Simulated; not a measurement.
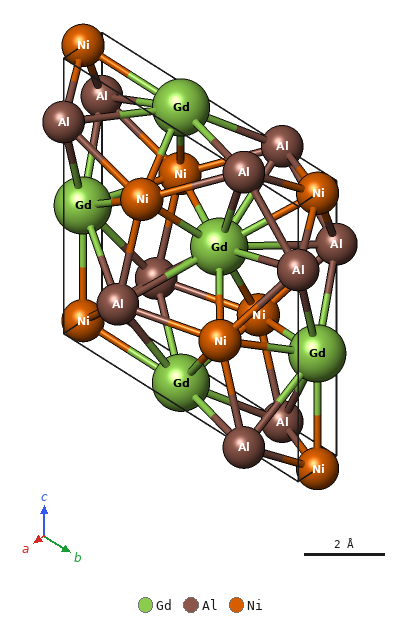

Fig. 1: The structure as given in the input (ball-and-stick view of the cell of the calculation, seen slightly off an axis). An atom can appear more than once, as a periodic image. Near neighbours in the periodic cell (some may lie outside the picture): Gd has 6 Al at 3.14 to 3.21 Å and 5 Ni at 2.87 to 2.93 Å; Al has 2 Al at 2.80 Å, 6 Gd at 3.14 to 3.21 Å and 4 Ni at 2.53 to 2.76 Å; Ni has 6 Al at 2.53 to 2.54 Å and 3 Gd at 2.93 Å; Ni has 3 Al at 2.76 Å and 6 Gd at 2.87 Å.

**Geometry relaxation, with input and output: GdAlNi (part 1 of 3)**

System: GdAlNi (9 atoms in the cell).
Method: DFT PBEsol, scalar-relativistic, plane waves, PAW, spin-polarised.

The structure derives from a Materials Project entry. Figures and captions count atoms from 1; the log counts them from 0 in places.

Input:
```yaml
crystal:
  lattice:
    - [3.91581181, 0.0, 0.0]
    - [0.0, 6.06345893, 3.49722504]
    - [0.0, -6.06345893, 3.49722504]
  atoms:
    - { symbol: Gd, position: [0.5, 0.58147131, 0.58147131], spin: 7.67 }
    - { symbol: Gd, position: [0.5, 0.4186229, 0.99964659], spin: 7.67 }
    - { symbol: Gd, position: [0.5, 0.99964659, 0.4186229], spin: 7.67 }
    - { symbol: Al, position: [0.0, 0.23102977, 0.23102977] }
    - { symbol: Al, position: [0.0, 0.76852572, 0.9996432] }
    - { symbol: Al, position: [0.0, 0.9996432, 0.76852572] }
    - { symbol: Ni, position: [0.5, 0.00096488, 0.00096488] }
    - { symbol: Ni, position: [0.0, 0.33307758, 0.66691903] }
    - { symbol: Ni, position: [0.0, 0.66691903, 0.33307758] }
basis:
  ecutwfc: 420
kpoints:
  mp_grid: { grid: [8, 6, 6] }
hamiltonian:
  xc: pbesol
scf:
  occupations: { method: gaussian, width: 0.05 }
  lower_state_search: "off"
output:
  forces: true
  stress: true
  eigenvalues: true
  populations: true
  hubbard: { sites: [{ species: Gd, l: f }] }
  write_density: true
  write_potential: true
  elf: true
  volumetric_format: npy
magnetization:
  spin_polarized: true
relax:
  adjacent_minimum: "off"
  f_tol: 0.005
  max_steps: 80
  cell: { stress_tol: 0.05 }
```

Hardware: 8 threads of Arm Neoverse V1, 24 GiB of memory available, shared host.

Run as:
```bash
dft run input.yaml --threads 8 --pin off --max-ram 14336MiB --backend cpu --events-out ev --progress --plain --runs-dir out
```

Output:
```
Gd: projections on atomic orbitals take those of the free atom [Kr 4d10] 4f7 5s2 5p6 5d1 6s2, of charge +0.00 (hamiltonian.pseudopotentials.projection_atoms); the dataset's partial waves leave at most 2.5e-4 of an orbital's norm unspanned inside its sphere
Engine: dft, aarch64-unknown-linux-gnu
Pseudopotentials: kind: paw
Pseudopotential: Gd, paw, valence charge 18, recommended cutoff 420 eV (normal), Gd.paw
Pseudopotential: Al, paw, valence charge 3, recommended cutoff 420 eV (normal), Al.paw
Pseudopotential: Ni, paw, valence charge 18, recommended cutoff 420 eV (normal), Ni.paw
Functional definition: PBEsol
  exchange = pbesol_x
  correlation = pbesol_c
Crystal: 9 atoms, lattice volume = 166.072 Å³
Basis set: ecut = 420 eV, 3283 PW (Γ), exchange–correlation on 54×96×96 points (8 copies of the dense FFT grid, shifted against one another)
Bands: 85, of which v1, the nominal top of the filled ones, is band 59 counted from 1 (58 counted from 0)
Symmetry: 4 space group operations
Space group: Amm2 (ITA 38), of the structure as read, at distance tolerance 5.5e-5 Å
Magnetic group: BNS 38.187 (UNI 285), of the structure as read, at distance tolerance 5.5e-5 Å
k-points: 65 of 288 (time reversal used)
Non-local potential: Gd, projectors of the file, l = 0: 3, l = 1: 2, l = 2: 2, l = 3: 3
Non-local potential: Al, projectors of the file, l = 0: 2, l = 1: 2, l = 2: 1
Non-local potential: Ni, projectors of the file, l = 0: 3, l = 1: 2, l = 2: 3, l = 3: 1
PAW form: soft (Blöchl's): semilocal exchange-correlation on the pseudo side does not see the compensation charge
PAW frozen core: Gd, regenerated for the run's functional, and the local potential with it (the file was generated under x = pbe(κ = 0.804, μ = 0.2195149727645171), c = pbe(β = 0.06672455060314922))
PAW frozen core: Al, regenerated for the run's functional, and the local potential with it (the file was generated under x = pbe(κ = 0.804, μ = 0.2195149727645171), c = pbe(β = 0.06672455060314922))
PAW frozen core: Ni, regenerated for the run's functional, and the local potential with it (the file was generated under x = pbe(κ = 0.804, μ = 0.2195149727645171), c = pbe(β = 0.06672455060314922))
PAW one-centre angular grid: Gd, 590 points (default); XC on 64 Gauss nodes
PAW one-centre angular grid: Al, 110 points (default); XC on 64 Gauss nodes
PAW one-centre angular grid: Ni, 590 points (default); XC on 64 Gauss nodes
Initial density: superposition of atomic densities (chi_scale 0.1, normalization cell)
Starting moments: Σ|m| = 23.01 μB on 3 of 9 sites
Initial wavefunctions: pseudopotential atomic-orbital guess
Functional: x = pbesol(κ = 0.804, μ = 0.12345679012345678), c = pbesol(β = 0.046)
SCF iter   1: F=—  HF=-46675.459995 eV  |F-HF|=—  |Δ(HF+E_count)|=         —  Δρ=2.25e-1 (↑1.64e-1 ↓2.25e-1)  dr2=4.12e1  dr2_m=5.05e1  M=22.755 μB ∫|m|=22.942 μB  β_m=1.00  ethr=3.10e-3  ⟨swp⟩=6.4  Hψ=41706  notcnv=0  defer=27
preconditioner: auto → Kerker (q_TF=auto, 2.574 Å⁻¹)  [metal: Δε(μ)=0.017 eV  Ē_g=9.206 eV  σ=0.050 eV  W_gap=0.19  n_scr=44 (ndim 8)  ℏωp=26.9 eV  f_vac=0.000  D(μ)=4.27/eV (n_scr^D=32)]
spin=Collinear: Kerker preconditioning applied to the charge; magnetization (m = ρ↑ − ρ↓) channel mixes plain (no charge-response kernel on spin).
SCF iter   2: F=—  HF=-46664.276873 eV  |F-HF|=—  |Δ(HF+E_count)|=    1.12e1  Δρ=4.91e-2 (↑4.75e-2 ↓4.91e-2)  dr2=7.10e0  dr2_m=3.65e-1  M=21.850 μB ∫|m|=22.059 μB  β_m=0.30  ethr=3.10e-3  ⟨swp⟩=3.8  Hψ=25998  notcnv=0  defer=1271
SCF iter   3: F=—  HF=-46671.860756 eV  |F-HF|=—  |Δ(HF+E_count)|=    7.58e0  Δρ=3.38e-2 (↑2.63e-2 ↓3.38e-2)  dr2=7.29e0  dr2_m=3.26e-1  M=22.085 μB ∫|m|=22.245 μB  β_m=1.00  ethr=3.10e-3  ⟨swp⟩=3.0  Hψ=23840  notcnv=0  defer=1251
SCF iter   4: F=—  HF=-46673.614963 eV  |F-HF|=—  |Δ(HF+E_count)|=    1.75e0  Δρ=1.47e-2 (↑1.47e-2 ↓1.45e-2)  dr2=9.13e-1  dr2_m=9.54e-3  M=21.618 μB ∫|m|=21.802 μB  β_m=0.30  ethr=3.10e-3  ⟨swp⟩=3.0  Hψ=16670  notcnv=0  defer=1232
SCF iter   5: F=—  HF=-46675.729525 eV  |F-HF|=—  |Δ(HF+E_count)|=    2.11e0  Δρ=1.91e-2 (↑1.67e-2 ↓1.91e-2)  dr2=1.70e0  dr2_m=1.09e-2  M=21.516 μB ∫|m|=21.693 μB  β_m=0.30  ethr=7.80e-4  ⟨swp⟩=3.0  Hψ=18887  notcnv=0  defer=1241
SCF iter   6: F=—  HF=-46676.747375 eV  |F-HF|=—  |Δ(HF+E_count)|=    1.02e0  Δρ=1.00e-2 (↑9.57e-3 ↓1.00e-2)  dr2=5.41e-1  dr2_m=7.47e-3  M=21.458 μB ∫|m|=21.657 μB  β_m=0.30  ethr=7.80e-4  ⟨swp⟩=2.4  Hψ=14460  notcnv=0  defer=1241
SCF iter   7: F=—  HF=-46677.230674 eV  |F-HF|=—  |Δ(HF+E_count)|=   4.83e-1  Δρ=7.84e-3 (↑7.84e-3 ↓7.29e-3)  dr2=3.02e-1  dr2_m=6.62e-3  M=21.497 μB ∫|m|=21.680 μB  β_m=1.00  ethr=4.62e-4  ⟨swp⟩=2.7  Hψ=17602  notcnv=0  defer=1241
SCF iter   8: F=—  HF=-46677.423670 eV  |F-HF|=—  |Δ(HF+E_count)|=   1.93e-1  Δρ=3.01e-3 (↑3.01e-3 ↓2.73e-3)  dr2=3.53e-2  dr2_m=8.59e-4  M=21.370 μB ∫|m|=21.575 μB  β_m=0.30  ethr=2.58e-4  ⟨swp⟩=2.5  Hψ=15009  notcnv=0  defer=1242
SCF iter   9: F=—  HF=-46677.558664 eV  |F-HF|=—  |Δ(HF+E_count)|=   1.35e-1  Δρ=3.16e-3 (↑3.16e-3 ↓2.91e-3)  dr2=4.73e-2  dr2_m=3.64e-4  M=21.372 μB ∫|m|=21.579 μB  β_m=0.30  ethr=3.02e-5  ⟨swp⟩=2.2  Hψ=12659  notcnv=0  defer=1242
SCF iter  10: F=—  HF=-46677.624432 eV  |F-HF|=—  |Δ(HF+E_count)|=   6.58e-2  Δρ=1.11e-3 (↑1.11e-3 ↓9.09e-4)  dr2=5.11e-3  dr2_m=2.20e-4  M=21.371 μB ∫|m|=21.582 μB  β_m=0.30  ethr=3.02e-5  ⟨swp⟩=2.2  Hψ=15724  notcnv=0  defer=1242
Mixer restart at iter 10: flushing history
spin-set hold released at iteration 10 (site moments contracting): the magnetisation degrees of freedom join the quasi-Newton model from the next iteration; the mixer history was flushed
SCF iter  11: F=—  HF=-46677.656150 eV  |F-HF|=—  |Δ(HF+E_count)|=   3.17e-2  Δρ=5.55e-4 (↑5.47e-4 ↓5.55e-4)  dr2=7.58e-4  dr2_m=1.72e-4  M=21.364 μB ∫|m|=21.577 μB  β_m=0.65  ethr=4.37e-6  ⟨swp⟩=2.0  Hψ=15528  notcnv=0  defer=1242
SCF iter  12: F=—  HF=-46677.722981 eV  |F-HF|=—  |Δ(HF+E_count)|=   6.68e-2  Δρ=9.26e-3 (↑9.23e-3 ↓9.26e-3)  dr2=4.23e-1  dr2_m=4.49e-4  M=21.371 μB ∫|m|=21.583 μB  β_m=0.41  ethr=6.47e-7  ⟨swp⟩=3.3  Hψ=25236  notcnv=0  defer=1242  recentre
SCF iter  13: F=—  HF=-46677.688272 eV  |F-HF|=—  |Δ(HF+E_count)|=   3.47e-2  Δρ=3.07e-4 (↑2.27e-4 ↓3.07e-4)  dr2=4.03e-4  dr2_m=1.51e-5  M=21.351 μB ∫|m|=21.568 μB  β_m=0.66  ethr=6.47e-7  ⟨swp⟩=3.1  Hψ=24347  notcnv=0  defer=1242
SCF iter  14: F=—  HF=-46677.688260 eV  |F-HF|=—  |Δ(HF+E_count)|=   1.21e-5  Δρ=3.82e-4 (↑3.82e-4 ↓3.74e-4)  dr2=7.46e-4  dr2_m=7.53e-6  M=21.345 μB ∫|m|=21.563 μB  β_m=0.64  ethr=3.45e-7  ⟨swp⟩=2.8  Hψ=18021  notcnv=0  defer=1242
SCF iter  15: F=—  HF=-46677.688320 eV  |F-HF|=—  |Δ(HF+E_count)|=   5.96e-5  Δρ=6.09e-4 (↑5.69e-4 ↓6.09e-4)  dr2=1.91e-3  dr2_m=4.86e-6  M=21.340 μB ∫|m|=21.559 μB  β_m=0.46  ethr=3.45e-7  ⟨swp⟩=2.0  Hψ=17285  notcnv=0  defer=1242  recentre
SCF iter  16: F=—  HF=-46677.688196 eV  |F-HF|=—  |Δ(HF+E_count)|=   1.24e-4  Δρ=7.01e-5 (↑5.49e-5 ↓7.01e-5)  dr2=1.37e-5  dr2_m=2.73e-6  M=21.340 μB ∫|m|=21.559 μB  β_m=0.48  ethr=3.45e-7  ⟨swp⟩=2.0  Hψ=12376  notcnv=0  defer=1242
SCF iter  17: F=—  HF=-46677.688172 eV  |F-HF|=—  |Δ(HF+E_count)|=   2.41e-5  Δρ=5.66e-5 (↑2.58e-5 ↓5.66e-5)  dr2=2.62e-6  dr2_m=2.14e-6  M=21.338 μB ∫|m|=21.556 μB  β_m=0.74  ethr=1.17e-8  ⟨swp⟩=2.0  Hψ=15293  notcnv=0  defer=1242
SCF iter  18: F=—  HF=-46677.688176 eV  |F-HF|=—  |Δ(HF+E_count)|=   4.43e-6  Δρ=3.44e-5 (↑3.44e-5 ↓1.85e-5)  dr2=3.20e-6  dr2_m=2.22e-7  M=21.336 μB ∫|m|=21.553 μB  β_m=0.87  ethr=2.24e-9  ⟨swp⟩=2.0  Hψ=15893  notcnv=0  defer=1242
SCF iter  19: F=—  HF=-46677.688176 eV  |F-HF|=—  |Δ(HF+E_count)|=   8.33e-8  Δρ=1.06e-5 (↑5.11e-6 ↓1.06e-5)  dr2=2.67e-7  dr2_m=2.46e-8  M=21.335 μB ∫|m|=21.552 μB  β_m=0.93  ethr=2.24e-9  ⟨swp⟩=2.0  Hψ=11710  notcnv=0  defer=1242
SCF iter  20: F=—  HF=-46677.688176 eV  |F-HF|=—  |Δ(HF+E_count)|=   1.77e-8  Δρ=6.55e-6 (↑6.55e-6 ↓5.49e-6)  dr2=1.64e-7  dr2_m=7.30e-9  M=21.335 μB ∫|m|=21.552 μB  β_m=0.94  ethr=8.55e-11  ⟨swp⟩=16.8  Hψ=80023  notcnv=0
SCF iter  21: F=-46677.688176 eV  HF=-46677.688176 eV  |F-HF|=6.53e-9  |Δ(HF+E_count)|=   9.02e-9  Δρ=1.25e-6 (↑1.23e-6 ↓1.25e-6)  dr2=4.10e-9  dr2_m=1.59e-9  M=21.335 μB ∫|m|=21.552 μB  ethr=8.55e-11  ⟨swp⟩=6.5  Hψ=61281  notcnv=0
SCF 1 converged in 21 iterations: F = -46677.688176 eV  dr2 = 4.10e-9
  greatest PAW one-centre occupation: 1.001 electrons in one spin orbital (limit 2), on the Ni atom at site 8 (counted from 0), in its partial waves of l = 1
relax step   1: F+E_penalty+E_count = -46677.68817615 eV  Δ(F+E_penalty+E_count) = +0.000e0 eV  max|allowed force component| = 1.360e-1 eV/Å  Δτ_max = 0.0000 Å  P = -3.203 GPa  Ω = 166.072 Å³  (21 SCF iters, dr2 threshold 1.00e-7 eV, accepted)
Crystal: 9 atoms, lattice volume = 156.144 Å³
Basis set: ecut = 420 eV, 3037 PW (Γ), exchange–correlation on 54×96×96 points (8 copies of the dense FFT grid, shifted against one another)
Initial density: handed on by an earlier stage of this run
Starting moments: Σ|m| = 23.01 μB on 3 of 9 sites; this step starts from the density that it was given
Initial wavefunctions: those handed on with the density
iter 1 solved again at ethr=8.59e-5 eV; its pass at ethr=3.10e-3 eV (dr2=1.00e-1 eV) is discarded
SCF iter   1: F=—  HF=-46677.695437 eV  |F-HF|=—  |Δ(HF+E_count)|=         —  Δρ=1.26e-2 (↑7.33e-3 ↓1.26e-2)  dr2=1.03e-1  dr2_m=1.28e-1  M=21.534 μB ∫|m|=21.720 μB  β_m=0.30  ethr=8.59e-5  ⟨swp⟩=2.6  Hψ=46308  notcnv=0
preconditioner: auto → Kerker (q_TF=auto, 2.600 Å⁻¹)  [metal: Δε(μ)=0.001 eV  Ē_g=9.179 eV  σ=0.050 eV  W_gap=0.01  n_scr=44 (ndim 8)  ℏωp=27.7 eV  f_vac=0.000  D(μ)=8.26/eV (n_scr^D=68)]
spin=Collinear: Kerker preconditioning applied to the charge; magnetization (m = ρ↑ − ρ↓) channel mixes plain (no charge-response kernel on spin).
SCF iter   2: F=—  HF=-46677.701630 eV  |F-HF|=—  |Δ(HF+E_count)|=   6.19e-3  Δρ=8.29e-3 (↑6.07e-3 ↓8.29e-3)  dr2=3.50e-2  dr2_m=6.72e-2  M=21.467 μB ∫|m|=21.658 μB  β_m=0.46  ethr=8.59e-5  ⟨swp⟩=2.4  Hψ=18708  notcnv=0
SCF iter   3: F=—  HF=-46677.723738 eV  |F-HF|=—  |Δ(HF+E_count)|=   2.21e-2  Δρ=6.65e-3 (↑5.98e-3 ↓6.65e-3)  dr2=1.52e-1  dr2_m=1.94e-2  M=21.455 μB ∫|m|=21.631 μB  β_m=0.46  ethr=3.00e-5  ⟨swp⟩=2.1  Hψ=21225  notcnv=0
SCF iter   4: F=—  HF=-46677.723128 eV  |F-HF|=—  |Δ(HF+E_count)|=   6.10e-4  Δρ=2.75e-3 (↑2.25e-3 ↓2.75e-3)  dr2=2.36e-2  dr2_m=1.96e-3  M=21.390 μB ∫|m|=21.584 μB  β_m=0.41  ethr=3.00e-5  ⟨swp⟩=2.0  Hψ=22084  notcnv=0  defer=582
SCF iter   5: F=—  HF=-46677.722368 eV  |F-HF|=—  |Δ(HF+E_count)|=   7.60e-4  Δρ=1.26e-3 (↑1.26e-3 ↓9.24e-4)  dr2=6.43e-3  dr2_m=1.81e-4  M=21.373 μB ∫|m|=21.559 μB  β_m=0.37  ethr=2.01e-5  ⟨swp⟩=2.1  Hψ=14788  notcnv=0  defer=606
SCF iter   6: F=—  HF=-46677.722030 eV  |F-HF|=—  |Δ(HF+E_count)|=   3.38e-4  Δρ=5.21e-4 (↑3.09e-4 ↓5.21e-4)  dr2=7.30e-4  dr2_m=1.33e-4  M=21.363 μB ∫|m|=21.549 μB  β_m=0.68  ethr=5.50e-6  ⟨swp⟩=1.8  Hψ=11000  notcnv=0  defer=606
SCF iter   7: F=—  HF=-46677.722171 eV  |F-HF|=—  |Δ(HF+E_count)|=   1.41e-4  Δρ=2.78e-4 (↑2.25e-4 ↓2.78e-4)  dr2=2.72e-4  dr2_m=1.56e-5  M=21.337 μB ∫|m|=21.518 μB  β_m=0.72  ethr=6.24e-7  ⟨swp⟩=2.0  Hψ=16045  notcnv=0  defer=606
SCF iter   8: F=—  HF=-46677.722167 eV  |F-HF|=—  |Δ(HF+E_count)|=   3.93e-6  Δρ=1.39e-4 (↑1.39e-4 ↓1.25e-4)  dr2=7.83e-5  dr2_m=4.16e-6  M=21.332 μB ∫|m|=21.512 μB  β_m=0.86  ethr=2.33e-7  ⟨swp⟩=1.3  Hψ=11050  notcnv=0  defer=606
SCF iter   9: F=—  HF=-46677.722168 eV  |F-HF|=—  |Δ(HF+E_count)|=   8.64e-7  Δρ=7.86e-5 (↑6.80e-5 ↓7.86e-5)  dr2=2.69e-5  dr2_m=3.96e-7  M=21.330 μB ∫|m|=21.509 μB  β_m=0.89  ethr=6.69e-8  ⟨swp⟩=2.0  Hψ=12199  notcnv=0  defer=606
SCF iter  10: F=—  HF=-46677.722167 eV  |F-HF|=—  |Δ(HF+E_count)|=   6.15e-7  Δρ=4.14e-5 (↑3.11e-5 ↓4.14e-5)  dr2=7.26e-6  dr2_m=9.17e-8  M=21.329 μB ∫|m|=21.508 μB  β_m=0.61  ethr=2.30e-8  ⟨swp⟩=1.6  Hψ=11299  notcnv=0  defer=606
iter 11 did not close the SCF: its close was put off until two iterations running show no level that it waits for move by more than its bar (scf_convergence_deferred on its scf_iter line)
SCF iter  11: F=-46677.722166 eV  HF=-46677.722166 eV  |F-HF|=3.14e-7  |Δ(HF+E_count)|=   1.12e-6  Δρ=1.03e-5 (↑7.41e-6 ↓1.03e-5)  dr2=3.70e-7  dr2_m=1.71e-8  M=21.329 μB ∫|m|=21.507 μB  β_m=0.76  ethr=7.69e-10  ⟨swp⟩=13.2  Hψ=90296  notcnv=0
iter 12 did not close the SCF: its close was put off until two iterations running show no level that it waits for move by more than its bar (scf_convergence_deferred on its scf_iter line)
SCF iter  12: F=-46677.722166 eV  HF=-46677.722166 eV  |F-HF|=7.05e-8  |Δ(HF+E_count)|=   1.57e-8  Δρ=4.60e-6 (↑2.10e-6 ↓4.60e-6)  dr2=7.32e-8  dr2_m=3.02e-9  M=21.329 μB ∫|m|=21.507 μB  β_m=0.88  ethr=3.16e-10  ⟨swp⟩=7.1  Hψ=62252  notcnv=0
SCF iter  13: F=-46677.722166 eV  HF=-46677.722166 eV  |F-HF|=8.99e-9  |Δ(HF+E_count)|=   2.93e-9  Δρ=1.58e-6 (↑1.27e-6 ↓1.58e-6)  dr2=9.94e-9  dr2_m=1.68e-10  M=21.329 μB ∫|m|=21.507 μB  ethr=6.26e-11  ⟨swp⟩=6.6  Hψ=60302  notcnv=0
SCF 2 converged in 13 iterations: F = -46677.722166 eV  dr2 = 9.94e-9
[... from here on the iterations of each SCF are left out, up to the last one ...]
relax step   2: F+E_penalty+E_count = -46677.72216621 eV  Δ(F+E_penalty+E_count) = -3.399e-2 eV  max|allowed force component| = 1.540e-1 eV/Å  Δτ_max = 0.0375 Å  P = +2.539 GPa  Ω = 156.144 Å³  energy of the carried Pulay correction = +2.969e-3 eV  (13 SCF iters, dr2 threshold 9.00e-7 eV, accepted)
```

Time and hardware: the PBEsol cell relaxation behind this (9 atoms in its input) took 7.1 min of wall time on 8 threads of Arm Neoverse V1. The machine was shared with other jobs. The program was a development build.
